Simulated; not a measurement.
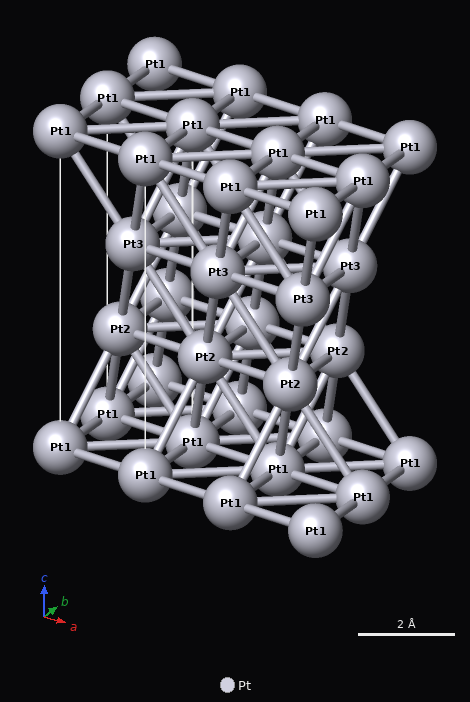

Fig. 1: The input geometry (ball-and-stick view of the cell of the calculation, repeated 3 × 2 × 1, seen slightly off an axis; atoms are numbered from 1 in the order of the input). An atom can appear more than once, as a periodic image. Near neighbours in the periodic cell (some may lie outside the picture): Pt has 12 Pt at 2.81 Å.

Run report: Pt, single-point calculation

- system: Pt (Fm-3m, 3 atoms in the cell)
- method: DFT PBE, scalar-relativistic, plane waves, PAW, no spin polarisation

The structure derives from an entry of the Crystallography Open Database. It belongs to a series of runs on one base structure; here: bulk in the cell of the (1 1 1) plane. Figures and captions count atoms from 1; the log counts them from 0 in places.

Input
```yaml
crystal:
  lattice:
    - [2.8072945021, 0.0, 0.0]
    - [-1.4036472511, 2.4311883548, 0.0]
    - [0.0, 0.0, 6.876439088]
  atoms:
    - { symbol: Pt, position: [0.0, 0.0, 0.0] }
    - { symbol: Pt, position: [0.3333333333, 0.6666666667, 0.3333333333] }
    - { symbol: Pt, position: [0.6666666667, 0.3333333333, 0.6666666667] }
basis:
  ecutwfc: 420
kpoints:
  mp_grid: { grid: [12, 12, 6] }
hamiltonian:
  xc: pbe
scf:
  occupations: { method: gaussian, width: 0.1 }
output:
  forces: true
  stress: true
  eigenvalues: true
```

Machine: 4 threads of Arm Neoverse V1, 24 GiB of memory available, shared host.

Launched with:
```bash
dft run input.yaml --threads 4 --pin off --max-ram 11264MiB --backend cpu --events-out ev --progress --plain --runs-dir out
```

The program's output
```
Engine: dft, aarch64-unknown-linux-gnu
Pseudopotentials: kind: paw
Pseudopotential: Pt, paw, valence charge 18, recommended cutoff 420 eV (normal), Pt.paw
Functional definition: PBE
  parameter kappa = 0.804
  parameter beta = 0.06672455060314922
  exchange = pbe_x(kappa = kappa, mu = beta*pi^2/3)
  correlation = pbe_c(beta = beta)
Crystal: 3 atoms, lattice volume = 46.932 Å³
Basis set: ecut = 420 eV, 947 PW (Γ), exchange–correlation on 40×40×96 points (8 copies of the dense FFT grid, shifted against one another)
Bands: 33, of which v1, the nominal top of the filled ones, is band 27 counted from 1 (26 counted from 0)
Symmetry: 36 space group operations
Space group: Fm-3m (ITA 225), of the structure as read, at distance tolerance 3.6e-5 Å
k-points: 100 of 864
Non-local potential: Pt, projectors of the file, l = 0: 3, l = 1: 2, l = 2: 2, l = 3: 1
PAW form: soft (Blöchl's): semilocal exchange-correlation on the pseudo side does not see the compensation charge
PAW one-centre angular grid: Pt, 590 points (default); XC on 64 Gauss nodes
Initial density: superposition of atomic densities (neutral atoms: chi_scale 0, normalization atom), corrected by the library's trained network
Initial wavefunctions: pseudopotential atomic-orbital guess
Functional: x = pbe(κ = 0.804, μ = 0.2195149727645171), c = pbe(β = 0.06672455060314922)
SCF iter   1: F=—  HF=-37569.056900 eV  |F-HF|=—  |Δ(HF+E_count)|=         —  Δρ=3.55e-3  dr2=1.06e-3  ethr=1.77e-3  ⟨swp⟩=5.2  Hψ=11496  notcnv=0
preconditioner: auto → Kerker (q_TF=auto, 2.793 Å⁻¹)  [metal: Δε(μ)=0.004 eV  Ē_g=9.085 eV  σ=0.100 eV  W_gap=0.02  n_scr=24 (ndim 8)  ℏωp=29.7 eV  f_vac=0.000  D(μ)=6.17/eV (n_scr^D=94)]
SCF iter   2: F=—  HF=-37569.060388 eV  |F-HF|=—  |Δ(HF+E_count)|=   3.49e-3  Δρ=1.93e-3  dr2=3.20e-4  ethr=1.96e-6  ⟨swp⟩=2.8  Hψ=6806  notcnv=0
SCF iter   3: F=—  HF=-37569.060880 eV  |F-HF|=—  |Δ(HF+E_count)|=   4.91e-4  Δρ=1.58e-4  dr2=4.12e-6  ethr=5.92e-7  ⟨swp⟩=2.0  Hψ=4497  notcnv=0
SCF iter   4: F=—  HF=-37569.060860 eV  |F-HF|=—  |Δ(HF+E_count)|=   1.95e-5  Δρ=4.57e-5  dr2=6.26e-7  ethr=7.64e-9  ⟨swp⟩=2.4  Hψ=5408  notcnv=0
iter 5 did not close the SCF: its close was put off for the readings that it lacked (scf_convergence_deferred on its scf_iter line)
SCF iter   5: F=-37569.060860 eV  HF=-37569.060860 eV  |F-HF|=2.81e-9  |Δ(HF+E_count)|=   7.81e-8  Δρ=1.14e-5  dr2=4.64e-8  ethr=1.16e-9  ⟨swp⟩=2.5  Hψ=4582  notcnv=0
SCF iter   6: F=-37569.060860 eV  HF=-37569.060860 eV  |F-HF|=4.58e-10  |Δ(HF+E_count)|=  7.28e-12  Δρ=2.75e-6  dr2=2.41e-9  ethr=8.59e-11  ⟨swp⟩=3.7  Hψ=10545  notcnv=0
SCF 1 converged in 6 iterations: F = -37569.060860 eV  dr2 = 2.41e-9
  greatest PAW one-centre occupation: 1.000 electrons in one spin orbital (limit 2), on the Pt atom at site 2 (counted from 0), in its partial waves of l = 0
```

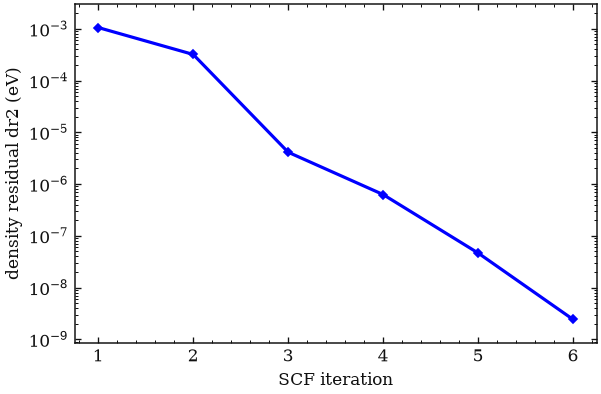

Fig. 2: Convergence of the self-consistent field: density residual dr2 against the SCF iteration. The residual falls at every step.

```
SCF converged after 6 iterations
Free energy (F): -37569.060860 eV
Harris-Foulkes:  -37569.060860 eV  (|F-HF|=4.58e-10)
Internal energy: -37569.029975 eV  (E = F + TS)
E sigma→0 (E₀):  -37569.045418 eV
Entropy (-TS):   -0.030885 eV (-10.295 meV/atom)
Fermi energy:    22.292312 eV
--- Per-component energies (eV) ---
  E_band       = -435.767939
  E_kinetic    = 1911.131909
  E_local      = -4528.835026  (includes V_loc(G=0)·N_el)
  E_nonlocal   = 599.478694
  E_hartree    = 1677.567026
  E_xc         = -784.805354
  E_vxc        = -907.807400  (∫ρ·V_xc dr)
  E_paw        = -28361.706933  (= ΣΔE_a)
  E_vpaw       = -864.871271  (= ΣTr[D̂ρ^β])
  E_aug_tail   = 0.000611  (compensation charges beyond the density's cutoff)
  E_ewald      = -8081.860902
  E_smearing   = -0.030885  (= −TS)
  E_closure    = 0.000000  (closes the sum)
  Σ components = -37569.060860   (vs F -37569.060860, Δ=0.00e0)
--- Forces (eV/Å), atoms counted from 1 ---
  atom   1  Pt     0.00000000     0.00000000     0.00000000
  atom   2  Pt     0.00000000     0.00000000     0.00000000
  atom   3  Pt    -0.00000000    -0.00000000     0.00000000
  max |Σ_I F_I| component: 5.85e-27 eV/Å
--- Stress (GPa, compression-positive) ---
       -0.128062       0.000000       0.000000
        0.000000      -0.128062      -0.000000
        0.000000      -0.000000       0.384203
  P = ⅓ Tr σ = 0.0427 GPa (0.427 kbar)
--- Band table (eV; the first three rows and the last of 100) ---
  k-point 0: bands = ["-76.0815", "-76.0607", "-76.0607", "-30.4047", "-30.4047", "-30.1466", "-30.1466", "-30.1466", "-30.1466", "-30.1010", "-30.1010", "-30.0935", "12.4578", "15.1274", "15.1274", "18.7062", "18.7062", "18.7101", "18.8924", "18.8924", "18.8924", "18.8924", "19.1991", "19.1991", "20.7429", "20.7429", "21.5118", "21.5118", "21.5118", "21.5118", "32.3432", "32.3432", "36.9928"]
  k-point 1: bands = ["-76.0807", "-76.0653", "-76.0570", "-30.4588", "-30.3379", "-30.1546", "-30.1546", "-30.1367", "-30.1367", "-30.1062", "-30.1028", "-30.1028", "12.5783", "14.7370", "15.2821", "18.5404", "18.6578", "18.7535", "18.7535", "18.7660", "18.7660", "19.0171", "19.0171", "20.2526", "20.7170", "20.7170", "21.0962", "21.0962", "21.9189", "21.9189", "30.3145", "34.3925", "37.0629"]
  k-point 2: bands = ["-76.0783", "-76.0701", "-76.0546", "-30.4939", "-30.2663", "-30.1598", "-30.1598", "-30.1427", "-30.1261", "-30.1261", "-30.1081", "-30.1081", "12.9292", "14.1275", "15.3163", "18.3207", "18.5235", "18.6772", "18.6772", "18.8772", "18.8772", "19.0760", "19.0760", "20.6623", "20.6623", "20.7832", "20.7832", "21.3837", "22.2155", "22.2155", "28.6135", "36.3012", "36.6790"]
  k-point 99: bands = ["-76.0469", "-76.0469", "-76.0469", "-30.4227", "-30.4227", "-30.4227", "-30.3227", "-30.3227", "-30.3227", "-30.2156", "-30.2156", "-30.2156", "17.2162", "17.2162", "17.2162", "17.3318", "17.3318", "17.3318", "18.4504", "18.4504", "18.4504", "20.3018", "20.3018", "20.3018", "22.1634", "22.1634", "22.1634", "27.7140", "27.7140", "27.7140", "28.2037", "28.2037", "28.2037"]
```

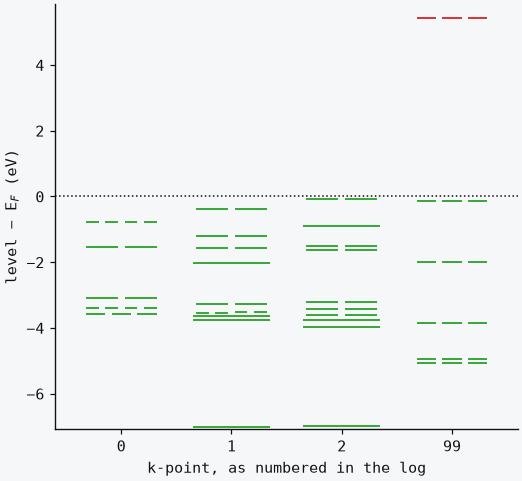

Fig. 3: Kohn–Sham levels near the Fermi level (dotted) at the few k-points that the log prints; levels within 0.02 eV of each other stand side by side. The system is metallic on the full mesh.

Key numbers

| quantity | value |
| --- | --- |
| outcome | converged |
| space group (tolerance 0.01 Å) | Fm-3m (225) |
| electrons treated | 54 |
| free energy | −37569.0609 eV |
| Fermi energy | 22.292 eV |
| gap on the k-point mesh | none (metallic) |
| pressure | 0.04 GPa |
| largest force (length of the vector) | under 0.001 eV/Å |
| wall time | 1.7 s (CPU time 6.1 s) |
| peak memory | 0.4 GiB |

Notes

Spin–orbit coupling is left out, which matters for Pt.
